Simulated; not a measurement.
**ClH₄OSi₂ radical: a spread of methods and bases**

Aim: run ClH₄OSi₂ radical under a spread of inputs, and see what each costs and gives.

Method: the settings change from run to run; program: unnamed code, Gaussian basis.

**1. The molecule**

An earlier PBE0-D4 in a triple-zeta def2 set relaxation fixed the geometry.

SMILES `O[Si]([SiH3])Cl`, 8 atoms, charge 0, spin multiplicity 2.

Atoms are counted from 1 here; the program's logs count them from 0.

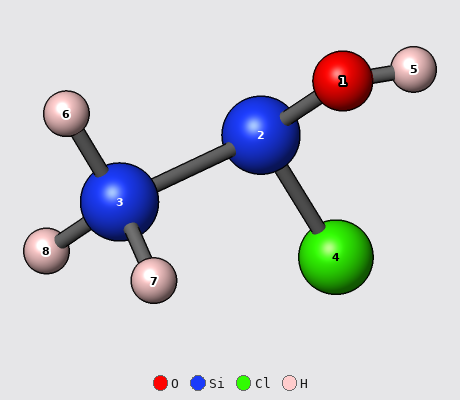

The geometry (oxygen red, silicon blue, chlorine green, hydrogen pink); atoms are numbered from 1 in the order of the file.

**2. B97/def2-TZVP**

This run has atoms shaken by 0.03 Å, relativity set to none, high accuracy.

File in.yaml:

```yaml
crystal:
  periodic: [false, false, false]
  atoms:
    - {symbol: O, position_ang: [-0.243761, 0.279663, -1.899264]}
    - {symbol: Si, position_ang: [-0.470802, -0.755473, -0.686462]}
    - {symbol: Si, position_ang: [-0.062796, 0.486804, 1.243448]}
    - {symbol: Cl, position_ang: [1.022435, -2.229833, -0.864584]}
    - {symbol: H, position_ang: [-0.133579, -0.061400, -2.879945]}
    - {symbol: H, position_ang: [-1.084637, 1.593071, 1.317755]}
    - {symbol: H, position_ang: [1.238419, 1.034982, 1.293407]}
    - {symbol: H, position_ang: [-0.221781, -0.467346, 2.406561]}
basis:
  gaussian: {orbitals: def2-TZVP}
magnetization: {spin_polarized: true, initial_magnetization: 1}
hamiltonian: {xc: {name: B97}, pseudopotentials: {relativity: none}}
accuracy: high
```

Started as:

```
$ dft run in.yaml --threads 4 --pin off --events-out ev --progress --plain --max-ram 10444MiB
```

Standard output:

```text
Functional definition: B97
  name "B97"
  cite "Becke, J. Chem. Phys. 107, 8554 (1997) doi:10.1063/1.475007"
  parameter cx = 0.1943
  parameter cx0 = 0.8094
  parameter cx1 = 0.5073
  parameter cx2 = 0.7481
  parameter css0 = 0.1737
  parameter css1 = 2.3487
  parameter css2 = -2.4868
  parameter cos0 = 0.9454
  parameter cos1 = 0.7471
  parameter cos2 = -4.5961
  exchange = spin_sum(e_x_unif_s*poly(b97_u_x, cx0, cx1, cx2)) + cx*exact_x
  correlation = spin_sum(e_c_pw_same_spin*poly(b97_u_same, css0, css1, css2))
      + integral(e_c_pw_opposite_spin*poly(b97_u_opposite, cos0, cos1, cos2))
2927 factors; integrals over basis functions are off by at most 5.2e-9 eV
mean field evaluation 1: about -30383.1881 eV, gradient 3.9e1 eV
mean field evaluation 2: about -30364.4791 eV, gradient 7.8e1 eV
mean field evaluation 4: about -30388.3195 eV, gradient 3.2e0 eV
mean field evaluation 8: about -30388.4881 eV, gradient 2.2e-1 eV
mean field evaluation 16: about -30388.4884 eV, gradient 2.4e-4 eV
mean field -30388.48839225 eV, -1116.7563503580 hartree, gradient 3.3e-8 eV, S^2 0.753046; 0 other end points of the search recorded, 0 dependent functions left out
reference -30388.48839491 eV, -1116.7563504556 hartree; 29, 28 occupied and 137, 138 virtual orbitals, 2927 factors
Total energy: -30388.48839491 eV, -1116.7563504556 hartree
```

Wall time 31 s (4 threads of Arm Neoverse V2, shared host); peak memory 1.4 GiB.

⟨S²⟩ 0.753.

**3. PBE-QIDH/cc-pVTZ-DK**

Set apart from the defaults: multiplicity 4, atoms shaken by 0.15 Å, density fitting with cc-pVTZ-jkfit, a grid of angular degree 23, high accuracy.

File in.yaml:

```yaml
crystal:
  periodic: [false, false, false]
  atoms:
    - {symbol: O, position_ang: [-0.236957, 0.446341, -1.765601]}
    - {symbol: Si, position_ang: [-0.509473, -0.881640, -0.508985]}
    - {symbol: Si, position_ang: [-0.078332, 0.441828, 1.196915]}
    - {symbol: Cl, position_ang: [1.121669, -2.269600, -0.673217]}
    - {symbol: H, position_ang: [0.000891, -0.025923, -2.978147]}
    - {symbol: H, position_ang: [-1.128258, 1.070096, 1.186783]}
    - {symbol: H, position_ang: [1.282908, 1.294134, 1.397330]}
    - {symbol: H, position_ang: [-0.562458, -0.496614, 2.609197]}
basis:
  gaussian: {orbitals: cc-pVTZ-DK, fitting: {mean_field: cc-pVTZ-jkfit}, final_grid: {core_spheres: 8, valence_spheres: 7, degree: 23}}
magnetization: {spin_polarized: true, initial_magnetization: 3}
hamiltonian: {xc: {name: PBE-QIDH}}
accuracy: high
output: {forces: true}
```

Launched as before.

Standard output, cut to the lines that bear on the results:

```text
Functional definition: PBE-QIDH
  name "PBE-QIDH"
  cite "Brémond, Sancho-García, Pérez-Jiménez & Adamo, J. Chem. Phys. 141, 031101 (2014) doi:10.1063/1.4890314"
  cite "Perdew, Burke & Ernzerhof, Phys. Rev. Lett. 77, 3865 (1996) doi:10.1103/PhysRevLett.77.3865"
[...]
562 factors; integrals over basis functions are off by at most 7.6e-1 eV
[...]
mean field -30430.75423675 eV, -1118.3095914944 hartree, gradient 5.3e-8 eV, S^2 3.766144; 3 other end points of the search recorded, 0 dependent functions left out
16 core orbitals not correlated: weight in the atoms' cores, before any rotation towards them, 1.000 or more for the frozen orbitals, at most 0.000 for the correlated occupied ones
reference -30430.75423790 eV, -1118.3095915368 hartree; 14, 11 occupied and 158, 161 virtual orbitals, 562 factors
second order -19.01329365 eV of doubles, -0.00000000 eV of singles
[...]
Total energy: -30437.09200245 eV, -1118.5425000881 hartree
Relativity: scalar
Atom 0 at    -0.236957     0.446341    -1.765601 Å, force    -0.189092    -0.313454     1.809643 eV/Å
Atom 1 at    -0.509473    -0.881640    -0.508985 Å, force     1.698959    -0.987000    -1.716287 eV/Å
Atom 2 at    -0.078332     0.441828     1.196915 Å, force     6.872343    -4.323603     4.586129 eV/Å
Atom 3 at     1.121669    -2.269600    -0.673217 Å, force    -1.173282     0.906928    -0.174087 eV/Å
Atom 4 at     0.000891    -0.025923    -2.978147 Å, force     0.153364    -0.590138    -1.745459 eV/Å
Atom 5 at    -1.128258     1.070096     1.186783 Å, force    -7.025637     5.183559    -0.280865 eV/Å
Atom 6 at     1.282908     1.294134     1.397330 Å, force    -1.649574    -1.195665    -0.428194 eV/Å
Atom 7 at    -0.562458    -0.496614     2.609197 Å, force     1.312920     1.319373    -2.050880 eV/Å
Dipole moment:    -0.225374     0.134905     0.448198 e Å
```

Run time: 13 s. Hardware: 4 threads of Arm Neoverse V2, shared host; peak memory 0.83 GiB.

Largest force 9.325 eV/Å, dipole 2.50 D, ⟨S²⟩ 3.766.

**4. r2SCAN0/aug-cc-pVDZ**

Options: D3(BJ) dispersion.

File in.yaml:

```yaml
crystal:
  periodic: [false, false, false]
  atoms:
    - {symbol: O, position_ang: [-0.248436, 0.296907, -1.978513]}
    - {symbol: Si, position_ang: [-0.430888, -0.734942, -0.709379]}
    - {symbol: Si, position_ang: [-0.075238, 0.491466, 1.266605]}
    - {symbol: Cl, position_ang: [0.993682, -2.242208, -0.847539]}
    - {symbol: H, position_ang: [-0.083400, -0.074855, -2.848130]}
    - {symbol: H, position_ang: [-1.107766, 1.556440, 1.353834]}
    - {symbol: H, position_ang: [1.281567, 1.100513, 1.303964]}
    - {symbol: H, position_ang: [-0.237420, -0.450423, 2.403457]}
basis:
  gaussian: {orbitals: aug-cc-pVDZ}
magnetization: {spin_polarized: true, initial_magnetization: 1}
hamiltonian: {xc: {name: r2SCAN0}, dispersion: d3bj}
output: {forces: true}
```

Launched as before.

Standard output, cut to the lines that bear on the results:

```text
Warning: the engine holds no damping parameters fitted to this dispersion correction and functional, so the run takes those fitted to r2scan0 beside the three-body term, which d3bj leaves out (hamiltonian.dispersion, under Limitations)
Functional definition: r2SCAN0
  name "r2SCAN0"
  cite "Bursch, Neugebauer, Ehlert & Grimme, J. Chem. Phys. 156, 134105 (2022) doi:10.1063/5.0086040"
  cite "Furness, Kaplan, Ning, Perdew & Sun, J. Phys. Chem. Lett. 11, 8208 (2020) doi:10.1021/acs.jpclett.0c02405"
  cite "Furness, Kaplan, Ning, Perdew & Sun, J. Phys. Chem. Lett. 11, 9248 (2020) doi:10.1021/acs.jpclett.0c03077"
  parent r2scan
[...]
1377 factors; integrals over basis functions are off by at most 7.8e-4 eV
[...]
mean field -30387.90864849 eV, -1116.7350451678 hartree, gradient 7.6e-5 eV, S^2 0.755338; 0 other end points of the search recorded, 0 dependent functions left out
[...]
reference -30387.90867579 eV, -1116.7350461711 hartree; 29, 28 occupied and 111, 112 virtual orbitals, 1377 factors
Total energy: -30387.97910676 eV, -1116.7376344613 hartree
Atom 0 at    -0.248436     0.296907    -1.978513 Å, force     0.156723     0.606835    -0.953547 eV/Å
Atom 1 at    -0.430888    -0.734942    -0.709379 Å, force    -0.449712    -0.330571     0.837667 eV/Å
Atom 2 at    -0.075238     0.491466     1.266605 Å, force    -0.019999    -0.008148    -0.000828 eV/Å
Atom 3 at     0.993682    -2.242208    -0.847539 Å, force     0.332919    -0.347724    -0.041099 eV/Å
Atom 4 at    -0.083400    -0.074855    -2.848130 Å, force    -0.028955     0.057796     0.124012 eV/Å
Atom 5 at    -1.107766     1.556440     1.353834 Å, force    -0.063403     0.061530    -0.005939 eV/Å
Atom 6 at     1.281567     1.100513     1.303964 Å, force     0.079960     0.021334    -0.024845 eV/Å
Atom 7 at    -0.237420    -0.450423     2.403457 Å, force    -0.007532    -0.061050     0.064580 eV/Å
Dipole moment:    -0.108902     0.101083    -0.119689 e Å
```

Run time: 8 s. Hardware: 4 threads of Arm Neoverse V2, shared host; peak memory 0.59 GiB.

Largest force 1.141 eV/Å, dipole 0.92 D, ⟨S²⟩ 0.755.

**5. revPBE0/def2-mTZVPP**

This run has restricted open-shell orbitals, coordinates scaled by 0.96, D3(BJ) with three-body dispersion.

File in.yaml:

```yaml
crystal:
  periodic: [false, false, false]
  atoms:
    - {symbol: O, position_ang: [-0.238499, 0.285031, -1.899373]}
    - {symbol: Si, position_ang: [-0.413653, -0.705545, -0.681004]}
    - {symbol: Si, position_ang: [-0.072229, 0.471807, 1.215941]}
    - {symbol: Cl, position_ang: [0.953934, -2.152519, -0.813637]}
    - {symbol: H, position_ang: [-0.080064, -0.071860, -2.734205]}
    - {symbol: H, position_ang: [-1.063455, 1.494182, 1.299681]}
    - {symbol: H, position_ang: [1.230304, 1.056493, 1.251805]}
    - {symbol: H, position_ang: [-0.227923, -0.432406, 2.307319]}
basis:
  gaussian: {orbitals: def2-mTZVPP}
magnetization: {spin_polarized: false, initial_magnetization: 1}
hamiltonian: {xc: {name: revPBE0}, dispersion: d3bjatm}
```

Launched as before.

Standard output, cut to the lines that bear on the results:

```text
Functional definition: revPBE0
  name "revPBE0"
  cite "Zhang & Yang, Phys. Rev. Lett. 80, 890 (1998) doi:10.1103/PhysRevLett.80.890"
  cite "Adamo & Barone, J. Chem. Phys. 110, 6158 (1999) doi:10.1063/1.478522"
  cite "Perdew, Burke & Ernzerhof, Phys. Rev. Lett. 77, 3865 (1996) doi:10.1103/PhysRevLett.77.3865"
[...]
1150 factors; integrals over basis functions are off by at most 1.2e-3 eV
[...]
mean field -30386.36800591 eV, -1116.6784275972 hartree, gradient 1.7e-5 eV, S^2 0.750000; 0 other end points of the search recorded, 0 dependent functions left out
reference -30386.36804594 eV, -1116.6784290681 hartree; 29, 28 occupied and 96, 97 virtual orbitals, 1150 factors
Total energy: -30386.82052417 eV, -1116.6950573367 hartree
```

It took 2 s on 4 threads of Arm Neoverse V2, shared host; peak memory 0.33 GiB.

**6. BLYP/def2-TZVPP**

Options: relativity set to scalar, high accuracy.

File in.yaml:

```yaml
crystal:
  periodic: [false, false, false]
  atoms:
    - {symbol: O, position_ang: [-0.248436, 0.296907, -1.978513]}
    - {symbol: Si, position_ang: [-0.430888, -0.734942, -0.709379]}
    - {symbol: Si, position_ang: [-0.075238, 0.491466, 1.266605]}
    - {symbol: Cl, position_ang: [0.993682, -2.242208, -0.847539]}
    - {symbol: H, position_ang: [-0.083400, -0.074855, -2.848130]}
    - {symbol: H, position_ang: [-1.107766, 1.556440, 1.353834]}
    - {symbol: H, position_ang: [1.281567, 1.100513, 1.303964]}
    - {symbol: H, position_ang: [-0.237420, -0.450423, 2.403457]}
basis:
  gaussian: {orbitals: def2-TZVPP}
magnetization: {spin_polarized: true, initial_magnetization: 1}
hamiltonian: {xc: {name: BLYP}, pseudopotentials: {relativity: scalar}}
accuracy: high
output: {forces: true}
```

Same command.

Standard output, cut to the lines that bear on the results:

```text
Functional definition: BLYP
  name "BLYP"
  cite "Becke, Phys. Rev. A 38, 3098 (1988) doi:10.1103/PhysRevA.38.3098"
  cite "Lee, Yang & Parr, Phys. Rev. B 37, 785 (1988) doi:10.1103/PhysRevB.37.785"
[...]
3573 factors; integrals over basis functions are off by at most 6.3e-8 eV
[...]
mean field -30457.79442591 eV, -1119.3033001176 hartree, gradient 4.5e-8 eV, S^2 0.752163; 0 other end points of the search recorded, 0 dependent functions left out
[...]
reference -30457.79448518 eV, -1119.3033022959 hartree; 29, 28 occupied and 184, 185 virtual orbitals, 3573 factors
Total energy: -30457.79448518 eV, -1119.3033022959 hartree
Relativity: scalar
Atom 0 at    -0.248436     0.296907    -1.978513 Å, force    -0.020428     0.646667    -0.109139 eV/Å
Atom 1 at    -0.430888    -0.734942    -0.709379 Å, force    -0.550397    -0.233857     0.371229 eV/Å
Atom 2 at    -0.075238     0.491466     1.266605 Å, force     0.038496     0.136505     0.168662 eV/Å
Atom 3 at     0.993682    -2.242208    -0.847539 Å, force     0.415125    -0.463647    -0.030606 eV/Å
Atom 4 at    -0.083400    -0.074855    -2.848130 Å, force     0.093905    -0.146635    -0.487887 eV/Å
Atom 5 at    -1.107766     1.556440     1.353834 Å, force    -0.014977     0.027079     0.020000 eV/Å
Atom 6 at     1.281567     1.100513     1.303964 Å, force     0.041706     0.039737     0.039297 eV/Å
Atom 7 at    -0.237420    -0.450423     2.403457 Å, force    -0.003428    -0.005849     0.028444 eV/Å
Dipole moment:    -0.084408     0.070396    -0.157128 e Å
```

Wall time 12 s (4 threads of Arm Neoverse V2, shared host); peak memory 1.1 GiB.

Largest force 0.704 eV/Å, dipole 0.92 D, ⟨S²⟩ 0.752.

(Continued in part 2 of 2.)
